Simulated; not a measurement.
# ZrO2 (P2_1/c): the gap up the ladder of methods

What gap does each level of theory give for ZrO2 (P2_1/c), and in what time?

Program: an electronic-structure code. Level of theory: density functionals, hybrids and G0W0, plane waves, PAW. Results are calculated unless marked as measured.

**Experimental background.**

- Gap 4.61 eV: direct optical gap from Tauc plot, main transition; UV-vis diffuse reflectance, Tauc plot; powder (white zirconia pyrolysed in air at 900 C, about 1% tetragonal, some free carbon) (“Dominating role of crystal structure over defect chemistry in black and white zirconia on visible light photocatalytic activity”, 2018, pmc:5882956).

- Gap 4.85 eV: direct optical gap from Tauc plot, main transition; UV-vis diffuse reflectance, Tauc plot; powder (white zirconia pyrolysed in air at 1400 C, pure monoclinic) (“Dominating role of crystal structure over defect chemistry in black and white zirconia on visible light photocatalytic activity”, 2018, pmc:5882956).

Most raw output is cut from this account.

In doubt: masses and optical values from hybrid runs of this build are listed as unsure (steps 9, 10), which bears on the screening that GW takes from such a start.

## Step 1: The structure

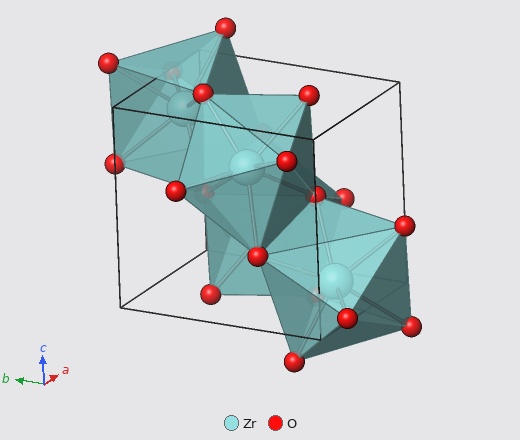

The cell as given, from a free direction (zirconium light teal, oxygen red). Some periodic images of atoms are drawn too.

Structure file:

```cif
data_structure
_symmetry_space_group_name_H-M 'P 1'
_symmetry_Int_Tables_number 1
_cell_length_a 5.1462
_cell_length_b 5.2082
_cell_length_c 5.3155
_cell_angle_alpha 90.000
_cell_angle_beta 99.249
_cell_angle_gamma 90.000
_cell_volume 140.62
loop_
_atom_site_label
_atom_site_type_symbol
_atom_site_fract_x
_atom_site_fract_y
_atom_site_fract_z
_atom_site_occupancy
Zr1 Zr 0.27540 0.03950 0.20830 1
Zr2 Zr 0.72460 0.53950 0.29170 1
Zr3 Zr 0.72460 0.96050 0.79170 1
Zr4 Zr 0.27540 0.46050 0.70830 1
O5 O 0.07000 0.33170 0.34470 1
O6 O 0.93000 0.83170 0.15530 1
O7 O 0.93000 0.66830 0.65530 1
O8 O 0.07000 0.16830 0.84470 1
O9 O 0.44960 0.75690 0.47920 1
O10 O 0.55040 0.25690 0.02080 1
O11 O 0.55040 0.24310 0.52080 1
O12 O 0.44960 0.74310 0.97920 1
```

The cell and positions come from the Crystallography Open Database and are kept as given unless a step says otherwise.

The logs state that the PAW files were generated under PBE.

## Step 2: LDA on the 4×4×4 mesh

This step: DFT, LDA, plane waves, PAW; PAW set soft_1.

Input file input.yaml:

```yaml
crystal:
  lattice:
    - [5.1462, 0.0, 0.0]
    - [0.0, 5.2082, 0.0]
    - [-0.8543355407, 0.0, 5.2463940982]
  atoms:
    - { symbol: Zr, position: [0.2754, 0.0395, 0.2083] }
    - { symbol: Zr, position: [0.7246, 0.5395, 0.2917] }
    - { symbol: Zr, position: [0.7246, 0.9605, 0.7917] }
    - { symbol: Zr, position: [0.2754, 0.4605, 0.7083] }
    - { symbol: O, position: [0.07, 0.3317, 0.3447] }
    - { symbol: O, position: [0.93, 0.8317, 0.1553] }
    - { symbol: O, position: [0.93, 0.6683, 0.6553] }
    - { symbol: O, position: [0.07, 0.1683, 0.8447] }
    - { symbol: O, position: [0.4496, 0.7569, 0.4792] }
    - { symbol: O, position: [0.5504, 0.2569, 0.0208] }
    - { symbol: O, position: [0.5504, 0.2431, 0.5208] }
    - { symbol: O, position: [0.4496, 0.7431, 0.9792] }
kpoints:
  mp_grid: { grid: [4, 4, 4] }
  band_path:
    path:
      - [0.0, 0.0, 0.0]
      - [0.0, 0.5, 0.0]
      - [0.0, 0.5, 0.5]
      - [0.0, 0.0, 0.5]
      - [-0.5, 0.0, 0.5]
      - [-0.5, 0.5, 0.5]
      - [-0.5, 0.5, 0.0]
      - [-0.5, 0.0, 0.0]
    npoints: 1
hamiltonian:
  xc: lda
  pseudopotentials: { kind: paw, paw: { folder: soft_1 }, xc_functional: pbe }
scf:
  occupations: { method: fixed }
  n_extra_bands: 8
output:
  eigenvalues: true
  write_density: true
  write_potential: true
  elf: true
  volumetric_format: npy
```

Run with:

```console
dft run input.yaml --threads 3 --pin off --max-ram 92160MiB --backend cuda --events-out ev --progress --plain --runs-dir out --devices 1 --max-vram 13GiB
```

Elapsed: 8.5 s, on 1 × NVIDIA H100 80GB HBM3 (shared by 6 runs) with 3 threads of AMD EPYC 7R13 (Zen 3), shared host; peak memory 0.93 GiB; 4.2 s of CPU time.

This step gave:

```yaml
gap: 3.594 eV
valence_top_at: Γ
conduction_bottom_at: Y_2
least_direct_gap: 3.672 eV
```

Over mesh and listed points the gap is 3.594 eV, from k = Γ to k = (-0.500, 0.000, 0.000). The least direct gap found is 3.672 eV, at k = (-0.500, 0.000, 0.000).

## Step 3: PBE on the 4×4×4 mesh

Levels along a band path and on the mesh show where this functional puts the band edges.

This step: DFT, PBE, plane waves, PAW; PAW set soft_1.

Changes to input.yaml since step 2:

```diff
@@ -26,12 +26,15 @@
       - [0.0, 0.0, 0.5]
+      - [0.0, 0.0, 0.0]
       - [-0.5, 0.0, 0.5]
       - [-0.5, 0.5, 0.5]
+      - [0.0, 0.5, 0.0]
       - [-0.5, 0.5, 0.0]
       - [-0.5, 0.0, 0.0]
-    npoints: 1
+      - [0.0, 0.0, 0.0]
+    npoints: 10
 hamiltonian:
-  xc: lda
-  pseudopotentials: { kind: paw, paw: { folder: soft_1 }, xc_functional: pbe }
+  xc: pbe
+  pseudopotentials: { kind: paw, paw: { folder: soft_1 } }
 scf:
-  occupations: { method: fixed }
+  occupations: { method: fermi_dirac, width: 0.02 }
   n_extra_bands: 8
```

It took 14 s on 1 × NVIDIA H100 80GB HBM3 (shared by 6 runs) with 3 threads; peak memory 0.94 GiB; 9.8 s of CPU time.

Numbers from this step:

| Item | Value |
| --- | --- |
| filled bands | 48 |
| gap | 3.712 eV |
| valence top at | Γ |
| conduction bottom at | Y_2 |
| least direct gap | 3.788 eV |

Over mesh and path the gap is 3.712 eV, from k = Γ to k = (-0.500, 0.000, 0.000). The least direct gap found is 3.788 eV, at k = (-0.500, 0.000, 0.000). PBE against LDA: 3.712 − 3.594 = +0.118 eV, with the same mesh, files and cutoff, and both edges at the same k points.

## Step 4: PBE+SOC on the 4×4×4 mesh

This run has two-component orbitals with spin-orbit coupling.

This step: DFT, PBE with spin-orbit coupling, plane waves, PAW; PAW set soft_1.

Changes to input.yaml since step 3:

```diff
@@ -26,21 +26,17 @@
       - [0.0, 0.0, 0.5]
-      - [0.0, 0.0, 0.0]
       - [-0.5, 0.0, 0.5]
       - [-0.5, 0.5, 0.5]
-      - [0.0, 0.5, 0.0]
       - [-0.5, 0.5, 0.0]
       - [-0.5, 0.0, 0.0]
-      - [0.0, 0.0, 0.0]
-    npoints: 10
+    npoints: 1
 hamiltonian:
   xc: pbe
-  pseudopotentials: { kind: paw, paw: { folder: soft_1 } }
+  pseudopotentials: { kind: paw_fr, paw: { folder: soft_1 } }
 scf:
-  occupations: { method: fermi_dirac, width: 0.02 }
-  n_extra_bands: 8
+  occupations: { method: fixed }
+  n_extra_bands: 16
+magnetization:
+  noncollinear: true
+  spin_orbit: true
 output:
   eigenvalues: true
-  write_density: true
-  write_potential: true
-  elf: true
-  volumetric_format: npy
```

Elapsed: 16 s, on 1 × NVIDIA H100 80GB HBM3 (shared by 6 runs) with 3 threads; peak memory 1 GiB.

Numbers from this step:

```yaml
gap: 3.712 eV
valence_top_at: Γ
conduction_bottom_at: Y_2
least_direct_gap: 3.788 eV
```

Over mesh and listed points the gap is 3.712 eV, from k = Γ to k = (-0.500, 0.000, 0.000). The least direct gap found is 3.788 eV, at k = (-0.500, 0.000, 0.000). PBE+SOC against PBE: 3.712 − 3.712 = +0.000 eV, with the same mesh, set of files (read in its fully relativistic form for the spin-orbit run) and cutoff, and both edges at the same k points. The spin-orbit run sees mesh and listed points alone, so its gap is an upper bound: the coupling can move an edge off these points, and the change over the zone, its sign included where it is small, is not known.

## Step 5: HSE06 on the 4×4×4 mesh

HSE06 mixes in a quarter of exact exchange at short range.

This step: DFT, HSE06, plane waves, PAW; PAW set soft_1.

Changes to input.yaml since step 4:

```diff
@@ -32,11 +32,12 @@
 hamiltonian:
-  xc: pbe
-  pseudopotentials: { kind: paw_fr, paw: { folder: soft_1 } }
+  xc: hse06
+  pseudopotentials: { kind: paw, paw: { folder: soft_1 } }
 scf:
   occupations: { method: fixed }
-  n_extra_bands: 16
-magnetization:
-  noncollinear: true
-  spin_orbit: true
+  n_extra_bands: 8
 output:
   eigenvalues: true
+  write_density: true
+  write_potential: true
+  elf: true
+  volumetric_format: npy
```

Wall time 56 s (1 × NVIDIA H100 80GB HBM3 (shared by 6 runs) with 3 threads); peak memory 1.8 GiB.

Numbers from this step:

| Item | Value |
| --- | --- |
| gap | 5.261 eV |
| valence top at | Γ |
| conduction bottom at | Y_2 |
| least direct gap | 5.341 eV |
| exact-exchange fraction | 0.25 |

Over mesh and listed points the gap is 5.261 eV, from k = Γ to k = (-0.500, 0.000, 0.000). The least direct gap found is 5.341 eV, at k = (-0.500, 0.000, 0.000). HSE06 against PBE: 5.261 − 3.712 = +1.549 eV, with the same mesh, files and cutoff, and both edges at the same k points.

## Step 6: PBE0 on the 4×4×4 mesh

PBE0 mixes in a quarter of exact exchange at all distances.

This step: DFT, PBE0, plane waves, PAW; PAW set soft_1.

Changes to input.yaml since step 5:

```diff
@@ -32,3 +32,3 @@
 hamiltonian:
-  xc: hse06
+  xc: pbe0
   pseudopotentials: { kind: paw, paw: { folder: soft_1 } }
```

Run time: 50 s. Hardware: 1 × NVIDIA H100 80GB HBM3 (shared by 6 runs) with 3 threads; peak memory 1.8 GiB.

This step gave:

```
gap                     : 6.025 eV
valence top at          : Γ
conduction bottom at    : Y_2
least direct gap        : 6.106 eV
exact-exchange fraction : 0.25
```

Over mesh and listed points the gap is 6.025 eV, from k = Γ to k = (-0.500, 0.000, 0.000). The least direct gap found is 6.106 eV, at k = (-0.500, 0.000, 0.000). PBE0 against HSE06: 6.025 − 5.261 = +0.764 eV, with the same mesh, files and cutoff, and both edges at the same k points.

## Step 7: DDH-PBE0 on the 4×4×4 mesh

The input asks for a share of exact exchange of one over the crystal's ε∞, which the program works out first.

This step: DFT, dielectric-dependent PBE0 (fraction 1/eps_inf of PBE), plane waves, PAW; PAW set soft_1.

Changes to input.yaml since step 6:

```diff
@@ -18,2 +18,3 @@
     - { symbol: O, position: [0.4496, 0.7431, 0.9792] }
+  host: atoms
 kpoints:
@@ -32,3 +33,6 @@
 hamiltonian:
-  xc: pbe0
+  xc:
+    exchange: pbe
+    correlation: pbe
+    exx: { coeff: inverse_dielectric }
   pseudopotentials: { kind: paw, paw: { folder: soft_1 } }
@@ -39,5 +43 @@
   eigenvalues: true
-  write_density: true
-  write_potential: true
-  elf: true
-  volumetric_format: npy
```

Elapsed: 69 s, on 1 × NVIDIA H100 80GB HBM3 (shared by 6 runs) with 3 threads; peak memory 1.9 GiB; 1.7 min of CPU time.

This step gave:

```yaml
gap: 5.460 eV
valence_top_at: Γ
conduction_bottom_at: Y_2
least_direct_gap: 5.541 eV
exact_exchange_fraction: 0.1907
```

Over mesh and listed points the gap is 5.460 eV, from k = Γ to k = (-0.500, 0.000, 0.000). The least direct gap found is 5.541 eV, at k = (-0.500, 0.000, 0.000). DDH-PBE0 against PBE0: 5.460 − 6.025 = −0.565 eV, with the same mesh, files and cutoff, and both edges at the same k points.

## Step 8: G0W0@PBE, 4×4×4 mesh, 771 empty bands, screening to 180 eV, PAW set soft_1 files

G0W0 replaces the xc potential by a self-energy built once from the orbitals of the start. Levels are corrected in the window of bands that the input names, at points of the mesh.

This step: G0W0 on PBE, plane waves, PAW; PAW set soft_1.

Changes to input.yaml since step 7:

```diff
@@ -18,21 +18,6 @@
     - { symbol: O, position: [0.4496, 0.7431, 0.9792] }
-  host: atoms
 kpoints:
   mp_grid: { grid: [4, 4, 4] }
-  band_path:
-    path:
-      - [0.0, 0.0, 0.0]
-      - [0.0, 0.5, 0.0]
-      - [0.0, 0.5, 0.5]
-      - [0.0, 0.0, 0.5]
-      - [-0.5, 0.0, 0.5]
-      - [-0.5, 0.5, 0.5]
-      - [-0.5, 0.5, 0.0]
-      - [-0.5, 0.0, 0.0]
-    npoints: 1
 hamiltonian:
-  xc:
-    exchange: pbe
-    correlation: pbe
-    exx: { coeff: inverse_dielectric }
+  xc: pbe
   pseudopotentials: { kind: paw, paw: { folder: soft_1 } }
@@ -40,4 +25,7 @@
   occupations: { method: fixed }
-  n_extra_bands: 8
-output:
-  eigenvalues: true
+gw:
+  n_empty_bands: 771
+  ecut_chi: 180.0
+  qp_bands: [v4, c4]
+  qp_kpoints: band_edges
+  screening: { model: contour_deformation }
```

Wall time 3 min (1 × NVIDIA H100 80GB HBM3 (shared by 6 runs) with 3 threads); peak memory 4.6 GiB.

This step gave:

```
bands summed                                    : 819
RPA ε∞ on this mesh (eigenvalues)               : 4.718, 5.162, 5.172
plane waves in the screening matrix             : 771
G0W0 gap over the corrected points              : 5.204 eV
k of the valence top                            : 0, 0, 0
k of the conduction bottom                      : -0.5, 0, 0
starting gap on the mesh                        : 3.712 eV
Z at the valence top                            : 0.7454
Z at the conduction bottom                      : 0.8024
least direct G0W0 gap over the corrected points : 5.286 eV
```

Over 25 of 30 irreducible mesh points the G0W0 gap is 5.204 eV, from k = Γ to k = (-0.500, 0.000, 0.000). The PBE gap of this run on the mesh is 3.712 eV. The two states that bound the G0W0 gap lie that far apart at the start, so the correction of the gap is 5.204 − 3.712 = +1.492 eV.

## Step 9: G0W0@HSE06, 4×4×4 mesh, 358 empty bands, screening to 108 eV, PAW set soft_1 files

This step: G0W0 on HSE06, plane waves, PAW; PAW set soft_1.

Changes to input.yaml since step 8:

```diff
@@ -21,3 +21,3 @@
 hamiltonian:
-  xc: pbe
+  xc: hse06
   pseudopotentials: { kind: paw, paw: { folder: soft_1 } }
@@ -26,4 +26,4 @@
 gw:
-  n_empty_bands: 771
-  ecut_chi: 180.0
+  n_empty_bands: 358
+  ecut_chi: 108
   qp_bands: [v4, c4]
```

Elapsed: 3.2 min, on 1 × NVIDIA H100 80GB HBM3 (shared by 6 runs) with 3 threads; peak memory 3.2 GiB; 4 min of CPU time.

This step gave:

```yaml
bands_summed: 406
rpa_eps_infinity_on_this_mesh_eigenvalues: 3.812, 4.089, 4.107
plane_waves_in_the_screening_matrix: 363
g0w0_gap_over_the_corrected_points: 5.704 eV
k_of_the_valence_top: 0, 0, 0
k_of_the_conduction_bottom: -0.5, 0, 0
starting_gap_on_the_mesh: 5.261 eV
z_at_the_valence_top: 0.7864
z_at_the_conduction_bottom: 0.8337
least_direct_g0w0_gap_over_the_corrected_points: 5.793 eV
```

Over 23 of 30 irreducible mesh points the G0W0 gap is 5.704 eV, from k = Γ to k = (-0.500, 0.000, 0.000). The HSE06 gap of this run on the mesh is 5.261 eV. The two states that bound the G0W0 gap lie that far apart at the start, so the correction of the gap is 5.704 − 5.261 = +0.443 eV. G0W0@HSE06 against G0W0@PBE with 406 bands (a further run, in the table below): 5.704 − 5.138 = +0.566 eV, with the same mesh, files and cutoffs, and both edges at the same k points.

## Step 10: G0W0@PBE0, 4×4×4 mesh, 358 empty bands, screening to 108 eV, PAW set soft_1 files

This step: G0W0 on PBE0, plane waves, PAW; PAW set soft_1.

Changes to input.yaml since step 9:

```diff
@@ -21,3 +21,3 @@
 hamiltonian:
-  xc: hse06
+  xc: pbe0
   pseudopotentials: { kind: paw, paw: { folder: soft_1 } }
```

Wall time 2.5 min (1 × NVIDIA H100 80GB HBM3 (shared by 6 runs) with 3 threads); peak memory 3.2 GiB; 3.1 min of CPU time.

This step gave:

```yaml
bands_summed: 406
rpa_eps_infinity_on_this_mesh_eigenvalues: 3.622, 3.869, 3.889
plane_waves_in_the_screening_matrix: 363
g0w0_gap_over_the_corrected_points: 5.929 eV
k_of_the_valence_top: 0, 0, 0
k_of_the_conduction_bottom: -0.5, 0, 0
starting_gap_on_the_mesh: 6.025 eV
z_at_the_valence_top: 0.7974
z_at_the_conduction_bottom: 0.8424
least_direct_g0w0_gap_over_the_corrected_points: 6.019 eV
```

Over 24 of 30 irreducible mesh points the G0W0 gap is 5.929 eV, from k = Γ to k = (-0.500, 0.000, 0.000). The PBE0 gap of this run on the mesh is 6.025 eV. The two states that bound the G0W0 gap lie that far apart at the start, so the correction of the gap is 5.929 − 6.025 = −0.096 eV. G0W0@PBE0 against G0W0@HSE06 with 406 bands: 5.929 − 5.704 = +0.225 eV, with the same mesh, files and cutoffs, and both edges at the same k points.

(Part 1 of 2 ends here.)

[Paths, hosts, dates, memory and timing lines, banners, echoed tables and standing remarks are left out of the program output.]

[Logs are printed without paths, hosts, clocks, repeated set-up lines and the standing remarks that a program may print on its own settings, such as how far it seeks lower states.]

[Runs of the session that timed out or met a known fault of the program may be left out.]

[Cells called generated may have been cut or substituted from an entry of the Crystallography Open Database or the Materials Project.]

[Hosts, paths, dates, database ids (printed as entryN), source tags and the programs' standing remarks are cut or masked in the printed files.]

[Where an RPA ε∞ is given, it is that of the G0W0 mesh and is not shown converged in it. Names of k-points follow the symmetry that the program found, which can be lower than the space group named. Band edges on a path are those of the sampled points; other points can move an edge, and change direct to indirect where valleys lie close.]

[Hybrid gaps are those of their k-mesh and are not shown converged in it.]
